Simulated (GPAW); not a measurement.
Consider I.

```
CELL_PARAMETERS angstrom
3.23491 0.00000 0.00000
0.00000 3.23491 0.00000
0.00000 0.00000 8.52962
ATOMIC_POSITIONS crystal
I 0.00000 0.00000 0.00000
I 0.50000 0.50000 0.50000
```

Space group I4/mmm; a structure from a database of computed crystals, not necessarily the ambient phase.

These are results of GPAW Kohn-Sham DFT of a periodic cell, PBEint, PAW data sets made by gpaw-setup for the functional in GPAW, not measurements.

### What will maps of the valence pseudo-density and electron localisation function show?

I–I (3.23 Å): ρ is about 0.21 e/Å³ halfway; the ELF peaks at about 0.60 in the valence shell of I, 1.2 Å from its nucleus, and drops to about 0.35 between the two atoms.

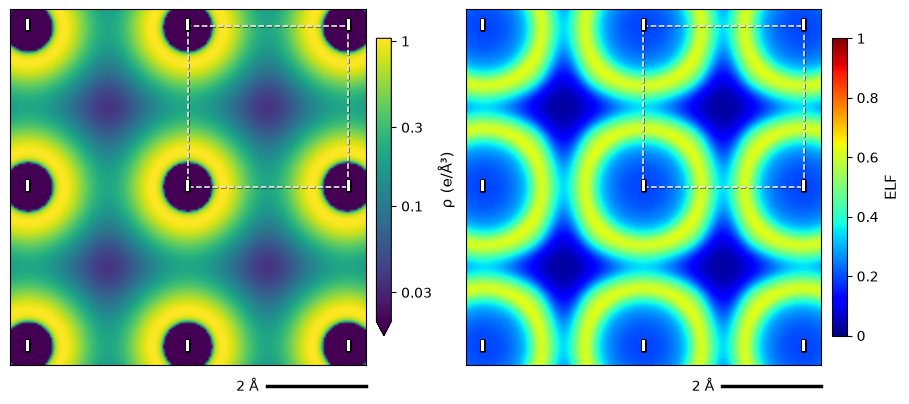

Computed valence pseudo-density and electron localisation function on the (001) plane of the conventional cell, in this order. 

The density is the valence pseudo-density of a PAW calculation; it isn't the true density close to the nuclei.

Cost: the GPAW run behind this needed 40 s of wall time on one thread of Arm Neoverse V2. The host was shared with other jobs.
